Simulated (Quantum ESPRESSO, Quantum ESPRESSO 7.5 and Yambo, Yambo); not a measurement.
**Excitons of RbCl (Pm-3m): kernels and approximations**

Aim: the absorption spectrum of RbCl (Pm-3m) with electron-hole interaction, and what each part of the kernel does.

Program: Quantum ESPRESSO 7.5 and Yambo 5.3.0. Level of theory: LDA and many-body steps on it, plane waves. Results are calculated unless marked as measured.

**1. The structure**

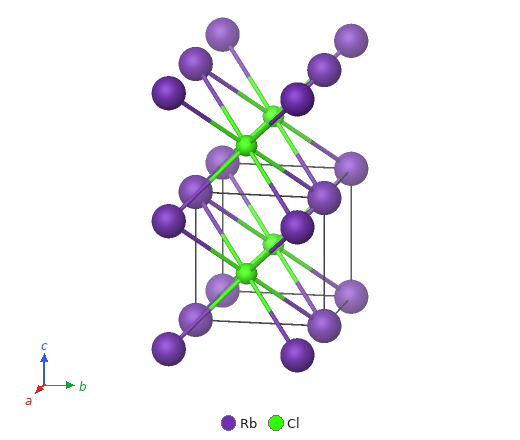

The cell as given, slightly off an axis (rubidium purple, chlorine green). 2×1×2 cells are drawn. Some periodic images of atoms are drawn too.

Coordinates:

```cif
data_structure
_symmetry_space_group_name_H-M 'P 1'
_symmetry_Int_Tables_number 1
_cell_length_a 3.9360
_cell_length_b 3.9360
_cell_length_c 3.9360
_cell_angle_alpha 90.000
_cell_angle_beta 90.000
_cell_angle_gamma 90.000
_cell_volume 60.98
loop_
_atom_site_label
_atom_site_type_symbol
_atom_site_fract_x
_atom_site_fract_y
_atom_site_fract_z
_atom_site_occupancy
Rb1 Rb 0.00000 0.00000 0.00000 1
Cl2 Cl 0.50000 0.50000 0.50000 1
```

The cell and positions are those that the Materials Project relaxed with its own functionals (PBE, PBE+U or r2SCAN), kept fixed. This is not the form that RbCl usually takes at ambient conditions.

**2. Empty states on the mesh, 4×4×4 mesh, 146 bands**

This step: Quantum ESPRESSO 7.5; DFT, LDA, plane waves, norm-conserving pseudopotentials.

The sums over transitions need many empty states on a uniform mesh; this step solves for them.

pw.in

```
&control
  calculation = 'nscf'
  prefix = 'x'
  outdir = 'o'
  pseudo_dir = 'pseudo'
/
&system
  ibrav = 0
  nat = 2
  ntyp = 2
  ecutwfc = 48.0
  nbnd = 146
  force_symmorphic = .true.
/
&electrons
  conv_thr = 1e-9
  electron_maxstep = 80
  diago_full_acc = .true.
  diago_thr_init = 5e-6
/
ATOMIC_SPECIES
  Rb 85.468 Rb.upf
  Cl 35.45 Cl.upf
CELL_PARAMETERS angstrom
  3.9359705100 0.0000000000 0.0000000000
  0.0000000000 3.9359705100 0.0000000000
  0.0000000000 0.0000000000 3.9359705100
ATOMIC_POSITIONS crystal
  Rb 0.0000000000 0.0000000000 0.0000000000
  Cl 0.5000000000 0.5000000000 0.5000000000
K_POINTS automatic
  4 4 4 0 0 0
```

Run with:

```
OMP_NUM_THREADS=1 mpirun -n 4 pw.x -nk 4 -in pw.in > pw.out
```

What it wrote:

```text
Program PWSCF v.7.5 starts

     This program is part of the open-source Quantum ESPRESSO suite
     for quantum simulation of materials; please cite
         "P. Giannozzi et al., J. Phys.:Condens. Matter 21 395502 (2009);
         "P. Giannozzi et al., J. Phys.:Condens. Matter 29 465901 (2017);
         "P. Giannozzi et al., J. Chem. Phys. 152 154105 (2020);
     in publications or presentations arising from this work. More details at

     Atomic positions and unit cell read from directory:
     o/x.save/

     Message from routine setup:
[...]
k = 0.0000 0.0000-0.5000 (  2360 PWs)   bands (ev):

[...]
56.6075  57.4622  57.4622  58.2685  58.7561  59.8478  61.4881  63.8519
     [... 7 further rows ...]
    94.3299  94.4947  94.8438  94.8925  94.8925  95.0188  95.2473  95.2473
    95.5352  96.1175

          k = 0.0000 0.2500 0.2500 (  2318 PWs)   bands (ev):

     [... further k-points ...]

     highest occupied, lowest unoccupied level (ev):     2.4037    6.9272

     XML data file, pseudopotentials, collected wavefunctions

=------------------------------------------------------------------------------=
   JOB DONE.
=------------------------------------------------------------------------------=
```

Run time: 9.3 s. Hardware: 4 MPI ranks of Arm Neoverse V1, shared host; peak memory 0.34 GiB.

Numbers from this step:

- gap: 4.524 eV
- k of the valence top: 0, -0.5, -0.5
- k of the conduction bottom: 0, 0, 0
- least direct gap: 4.620 eV
- k points computed: 10
- lowest point of the top converged band, above the valence top: 93.0188 eV

On this mesh the gap is 4.524 eV.

The density comes from a self-consistent run that is not shown.

**3. Conversion and set-up**

This step: Yambo 5.3.0; conversion and set-up on LDA, plane waves, norm-conserving pseudopotentials.

The states are converted to the many-body program's format and the q mesh is built.

Run with:

```
(cd o/x.save; p2y > p2y.log; mv SAVE ../..); yambo > setup.log
```

What it wrote:

```text
 Yambo, version 5.3.0

 [02] CORE Variables Setup
 =========================

  [02.01] Unit cells
  ==================

  Cell kind             :  CUB
  Atoms in the cell     :  Rb  Cl
  number of Rb atoms    :  1
  number of Cl atoms    :  1

  List of atomic masses
  Mass of Rb    :  85.46800
  Mass of Cl    :  35.45000

  List of atomic coordinates    : [cc]
  Rb1       :  0.000000  0.000000  0.000000  order 1
  Cl1       :  3.718953  3.718953  3.718953  order 2

  Alat factors          :  7.437906  7.437906  7.437906 [a.u.]
  Direct lattice volume :  411.4832 [a.u.]
[...]
IBZ Q-points                                      :  10
 BZ  Q-points                                      :   64

 K/Q-points units:
 rlu = crystal or reduced units; cc = cartesian coordinates; iku = interal k-units

 Q [ 1]         [rlu]:  0.000000  0.000000  0.000000
 Q [ 2]         [rlu]:  0.000000  0.000000  0.250000
 Q [ 3]         [rlu]:  0.000000  0.000000 -0.500000
[...]
Q [ 8]         [rlu]:  0.250000  0.250000 -0.500000
 Q [ 9]         [rlu]:  0.250000 -0.500000 -0.500000
 Q [10]         [rlu]: -0.500000 -0.500000 -0.500000

  [03.01] X indexes
  =================

   [03.01.01] Sigma indexes
   ========================

 [06] Game Over & Game summary
```

**4. Screening and self-energy, 4×4×4 mesh, 146 bands, screening to 163.3 eV**

Now the one-shot GW correction: screening in the RPA, then the self-energy of the levels asked for.

This step: G0W0 on LDA, plane waves, norm-conserving pseudopotentials.

gw1.in

```
HF_and_locXC
gw0
dyson
ppa
em1d
rim_cut
RandQpts= 1000000
RandGvec= 1 RL
EXXRLvcs= 48 Ry
VXCRLvcs= 192 Ry
Chimod= "HARTREE"
% BndsRnXp
 1 | 146 |
%
NGsBlkXp= 12 Ry
% LongDrXp
 1 | 1 | 1 |
%
% GbndRnge
 1 | 146 |
%
DysSolver= "n"
ExtendOut
PPAPntXp= 27.21138 eV
% QPkrange
 1 | 10 | 6 | 14 |
%
```

Run with:

```
OMP_NUM_THREADS=1 mpirun -n 4 yambo -F gw1.in -J gw1 -C gw1 > gw1.log
```

What it wrote:

```text
 Yambo, version 5.3.0

 [02] CORE Variables Setup
 =========================

  [... cell, symmetries and grids as in the set-up ...]

  [02.05] Energies & Occupations
  ==============================

  [X] === General ===
  [X] Electronic Temperature                        :  0.000000  0.000000 [eV K]
  [X] Bosonic    Temperature                        :  0.000000  0.000000 [eV K]
  [X] Finite Temperature mode                       : no
  [X] El. density                                   :  0.26240E+24 [cm-3]
[...]
Sc/G damping                                     :  0.100000 ev
   Sc bands terminator                              : no
   Sx RL components                                 :  2373

   QP @ state[ 1 ] K range                          :   1  10
   QP @ state[ 1 ] b range                          :   6  14
   GF energies kind                                 : Slater exchange(X)+Perdew & Wang(C)
   GF WF`s kind                                     : Slater exchange(X)+Perdew & Wang(C)
   Xs energies kind                                 : Slater exchange(X)+Perdew & Wang(C)
   Xs WF`s kind                                     : Slater exchange(X)+Perdew & Wang(C)

 [11] Game Over & Game summary
```

Numbers from this step:

```yaml
g0w0_gap_on_the_mesh: 7.619 eV
starting_gap_on_the_mesh: 4.524 eV
k_of_the_valence_top: 0, -0.5, -0.5
k_of_the_conduction_bottom: 0, 0, 0
least_direct_g0w0_gap_on_the_computed_points: 7.714 eV
```

The gap on the mesh goes from 4.52 eV to 7.62 eV, a correction of +3.10 eV.

The gap opens by 3.096 eV; the next steps shift the empty bands rigidly by 3.094 eV.

**5. Excitons**

Light makes an electron and a hole together. The Bethe-Salpeter equation adds their screened attraction and their exchange, in a window of bands around the gap.

This step: Bethe-Salpeter equation on LDA with a scissors shift, plane waves, norm-conserving pseudopotentials.

bse3.in

```
optics
bss
bse
em1s
dipoles
rim_cut
RandQpts= 1000000
RandGvec= 1 RL
Chimod= "HARTREE"
BSKmod= "SEX"
BSEmod= "resonant"
BSSmod= "d"
BSENGexx= 30 Ry
BSENGBlk= 6 Ry
% BSEQptR
 1 | 1 |
%
% BSEBands
 6 | 14 |
%
% BEnRange
 0 | 13 | eV
%
% BDmRange
 0.1 | 0.1 | eV
%
BEnSteps= 131
% BLongDir
 1 | 0 | 0 |
%
% BndsRnXs
 1 | 72 |
%
NGsBlkXs= 6 Ry
% LongDrXs
 1 | 1 | 1 |
%
% KfnQP_E
 3.094 | 1.0 | 1.0 |
%
WRbsWF
```

Run with:

```
OMP_NUM_THREADS=1 mpirun -n 4 yambo -F bse3.in -J bse3 -C bse3 > bse3.log
```

What it wrote:

```text
 Yambo, version 5.3.0

 [02] CORE Variables Setup
 =========================

  [... cell, symmetries and grids as in the set-up ...]

  [02.05] Energies & Occupations
  ==============================

  [X] === General ===
  [X] Electronic Temperature                        :  0.000000  0.000000 [eV K]
  [X] Bosonic    Temperature                        :  0.000000  0.000000 [eV K]
  [X] Finite Temperature mode                       : no
  [X] El. density                                   :  0.26240E+24 [cm-3]
  [X] Fermi Level                                   :  2.403664 [eV]

  [X] === Gaps and Widths ===
  [X] Conduction Band Min                           :  4.523523 [eV]
  [X] Valence Band Max                              :  0.000000 [eV]
  [X] Filled Bands                                  :   8
  [X] Empty Bands                                   :    9  146
  [X] Direct Gap                                    :  4.620108 [eV]
  [X] Direct Gap localized at k                     :  1
  [X] Indirect Gap                                  :  4.523523 [eV]
  [X] Indirect Gap between kpts                     :   6   1
  [X] Last valence band width                       :  1.274459 [eV]
  [X] 1st conduction band width                     :  4.785689 [eV]

 [03] Transferred momenta grid and indexing
 ==========================================

 [BZ sampling] Q-grid is User defined and/or read from the database

 IBZ Q-points                                      :  10
 BZ  Q-points                                      :   64

 K/Q-points units:
 rlu = crystal or reduced units; cc = cartesian coordinates; iku = interal k-units

 Q [ 1]         [rlu]:  0.000000  0.000000  0.000000
 Q [ 2]         [rlu]:  0.000000  0.000000  0.250000
 Q [ 3]         [rlu]:  0.000000  0.000000 -0.500000
 Q [ 4]         [rlu]:  0.000000  0.250000  0.250000
 Q [ 5]         [rlu]:  0.000000  0.250000 -0.500000
 Q [ 6]         [rlu]:  0.000000 -0.500000 -0.500000
 Q [ 7]         [rlu]:  0.250000  0.250000  0.250000
 Q [ 8]         [rlu]:  0.250000  0.250000 -0.500000
 Q [ 9]         [rlu]:  0.250000 -0.500000 -0.500000
 Q [10]         [rlu]: -0.500000 -0.500000 -0.500000

  [03.01] X + BSE indexes
  =======================

   [03.01.01] Sigma indexes
   ========================

 [04] Coloumb potential Random Integration (RIM)
 ===============================================

  [04.01] RIM initialization
  ==========================

  * Diagonal components only detected *

  8 x (sBL volume)        :  0.075352 [a.u.]
  sBZ random points       :  1000000
  Points outside the sBZ  :   7992674
  RL volume               :  0.602820 [a.u.]
  Integrated volume       :  0.603372 [a.u.]

  [04.02] RIM integrals
  =====================

  Gamma point sphere radius             :  0.076615 [a.u.]
  Points outside the sphere             :   799758
  [Int_sBZ(q=0) 1/q^2]*(Vol_sBZ)^(-1/3) =:  7.677921
                                 should be <:  7.795600

  Summary of Coulomb integrals for non-metallic bands |Q|[au] RIM/Bare

  Q [1] 0.100000E-4 0.984904 * Q [2] 0.211188 1.050352
  Q [4] 0.298665 1.048056 * Q [7] 0.365788 1.034451
  Q [3] 0.422376 1.019613 * Q [5] 0.472231 1.017752
  Q [8] 0.517303 1.015471 * Q [6] 0.597330 1.012155
  Q [9] 0.633564 1.010963 * Q [10] 0.731577 1.008585

 [WARNING] [Xs] User bands 1-72 break level degeneracy

 [05] External/Internal QP corrections
 =====================================

 [QP_apply] Action to be applied: USER defined scissor

  [05.01]  QP corrections report
  ==============================

  [K+QP] === General ===
  [K+QP] Electronic Temperature                     :  0.000000  0.000000 [eV K]
  [K+QP] Bosonic    Temperature                     :  0.000000  0.000000 [eV K]
  [K+QP] Finite Temperature mode                    : no
  [K+QP] El. density                                :  0.26240E+24 [cm-3]
  [K+QP] Fermi Level                                :  0.000000 [eV]

  [K+QP] === Gaps and Widths ===
  [K+QP] Conduction Band Min                        :  7.617523 [eV]
  [K+QP] Valence Band Max                           :  0.000000 [eV]
  [K+QP] Filled Bands                               :   8
  [K+QP] Empty Bands                                :    9  146
  [K+QP] Direct Gap                                 :  7.714108 [eV]
  [K+QP] Direct Gap localized at k                  :  1
  [K+QP] Indirect Gap                               :  7.617523 [eV]
  [K+QP] Indirect Gap between kpts                  :   6   1
  [K+QP] Last valence band width                    :  1.274459 [eV]
  [K+QP] 1st conduction band width                  :  4.785689 [eV]

  [coarse-grid] Minimum Bare Gap        [ev]:  4.523523
  [coarse-grid] Minimum Gap Correction  [ev]:  3.094000

  Eqp @ K [ 1]
  -24.48479 -12.32794  -8.39288  -8.39288  -8.39288  -0.09658  -0.09658  -0.09658
    7.61752   9.02170   9.02170  13.92338  13.92338  13.92338  16.76989  16.76989
  Eqp @ K [ 2]
  -24.46620 -12.33985  -8.51570  -8.35602  -8.35602  -0.95487  -0.15351  -0.15351
    8.96578   9.51423  10.24591  13.62233  13.62233  14.31105  14.44489  16.51571
  Eqp @ K [ 3]
  -24.44746 -12.35724  -8.61672  -8.31848  -8.31848  -1.60752  -0.21397  -0.21397
   10.38363  10.90079  11.06030  12.58134  13.59972  13.59972  14.88989  15.15922
  Eqp @ K [ 4]
[...]
Eqp @ K [ 5]
[...]
Eqp @ K [ 6]
[...]
Eqp @ K [ 7]
[...]
Eqp @ K [ 8]
[...]
Eqp @ K [ 9]
  -24.39763 -12.06653  -8.80286  -8.80286  -8.50843  -1.06899  -1.06899  -0.70707
   10.29802  11.15142  11.80666  11.80666  13.78384  13.78384  16.30965  16.38620
   12.40321  12.40321  12.40321  12.62742  12.62742  12.62742  16.49476  16.49476

 [06] Dipoles
 ============

  [06.01] Setup: observables and procedures
  =========================================

  [WARNING] [r,Vnl^pseudo] included in position and velocity dipoles.

  [WARNING] In case H contains other non local terms, these are neglected

 [07] Static Dielectric Matrix
 =============================

 [WR./bse3//ndb.em1s]------------------------------------------------------------
  Brillouin Zone Q/K grids (IBZ/BZ)                :   10   64   10   64
  RL vectors                                       :  3071 [WF]
  Coulomb cutoff potential                         : none
  Electronic Temperature                           :  0.000000 [K]
  Bosonic    Temperature                           :  0.000000 [K]
  Static diel. fun.  energies                      : Slater exchange(X)+Perdew & Wang(C)
  wavefunctions                                    : Slater exchange(X)+Perdew & Wang(C)
  Global Gauge                                     : length
  X matrix size                                    :  123
  X band range                                     :    1   72
  X e/h energy range                               : -1.000000 -1.000000 [eV]
  X Time ordering                                  : T
  X Hxc Kernel                                     : HARTREE
  X Drude frequency                                :  0.000000  0.000000
  X poles                                          :  100.0000 [o/o]
  RL vectors in the sum                            :  3071
  [r,Vnl] included                                 : yes
  Field direction                                  :  0.577350E-5  0.577350E-5  0.577350E-5
  BZ energy Double Grid                            : no
  BZ energy DbGd points                            : 0
  BZ Q point size factor                           : -1.000000
  X Optical Averaged directions                    : none

 [08] Bethe Salpeter Equation driver
 ===================================

  [08.01] Bethe Salpeter Equation @q1
  ===================================

   [08.01.01] Transition pre-analysis @q1
   ======================================

   [08.01.02] Transition Groups build-up @q1
   =========================================

   [BSK] Transition groups (total):  20
   [BSK] Size (resonant):  1152
   [BSK]         (total):  1152
   [BSK] N. of matrices :  1

   [08.01.03] Loading Dipoles @q1
   ==============================

   [08.01.04] Independent Particles properties @q1
   ===============================================

   ==========================================================

   [BSE] Exchange components :  1213
   [BSE] Correlation components :   123   461

    [08.01.05.01] Screened interaction header I/O
    =============================================

    [08.01.05.02] Main kernel loop
    ==============================

    [08.01.05.03] Wave-Function Phases
    ==================================

    [BSE] WF phases found       :  39.74537 [o/o]

   [08.01.06] BSE solver(s) @q1
   ============================

   [08.01.07] Diago Solver @q1
   ===========================

 [11] Game Over & Game summary
```

Numbers from this step:

- transitions in the window: 1152
- direct gap of the transition levels: 7.714 eV
- lowest state: 6.761 eV
- first strong exciton (over a fiftieth of the strongest listed): 6.761 eV
- binding of the lowest state below the direct gap: 0.9536 eV
- Coulomb term of one mesh cell: 0.9933 eV

The binding is 0.96 times the screened Coulomb term of one mesh cell (0.99 eV), so it is not shown settled.

The lowest state lies at 6.761 eV, 0.954 eV under the direct gap.

Lines within 3 meV are set at the lowest of them, and the highest group, which the list may cut short, is left out; lines within 3 meV are set at the lowest of them, and the highest group, which the list may cut short, is left out. Lines of the exciton spectrum (strongest = 100):

```tsv
position (eV)	lines merged	strength, relative
6.761	3	41
7.845	3	100
7.945	3	0.0
8.107	6	3.1
8.189	3	0.0
```

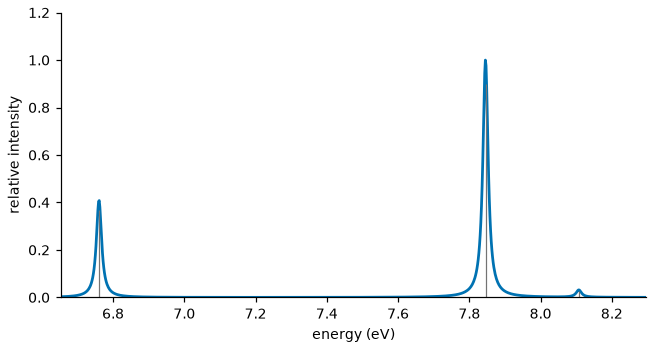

The exciton spectrum, broadened with Lorentzians of width 0.018 eV; bars mark the lines.

The ε₂ has structure finer than the step of the table below, so its rows give means over 1 eV, whole bins alone (the curve runs from 0 to 13 eV). Peaks (eV: height): BSE 6.8: 4.33, 7.8: 9.97, 8.8: 5.64, 10.5: 4.18, 11.9: 4.07; no electron-hole interaction 7.7: 1.16, 9.1: 3.05, 9.7: 4.04, 10.5: 4.82, 11.4: 4.85, 11.7: 4.17, 12.8: 4.49.

Field along x; broadening 0.1 eV; transition window only. Limits: finite bands, cutoff and mesh; no spin-orbit coupling; coarse k mesh; exciton not shown settled in the k mesh. Table of ε₂ by photon energy; means over each step:

```tsv
photon energy (eV)	BSE	no electron-hole interaction
1	0.00829	0.00523
2	0.0111	0.00650
3	0.0157	0.00833
4	0.0245	0.0111
5	0.0466	0.0159
6	0.204	0.0256
7	1.57	0.0779
8	3.68	0.379
9	2.95	1.15
10	2.17	3.68
11	2.04	3.15
12	2.67	2.73
```

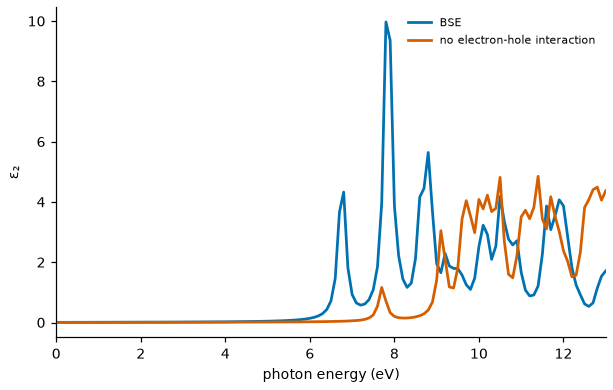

ε₂, plotted against photon energy.

[end of part 1 of 3]

[Paths, hosts, dates, memory and timing lines, banners, echoed tables and standing remarks are left out of the program output.]

[Logs are printed without paths, hosts, clocks, repeated set-up lines and the standing remarks that a program may print on its own settings, such as how far it seeks lower states.]

[Runs of the session that timed out or met a known fault of the program may be left out.]

[Hosts, paths, dates, database ids (printed as entryN), source tags and the programs' standing remarks are cut or masked in the printed files.]
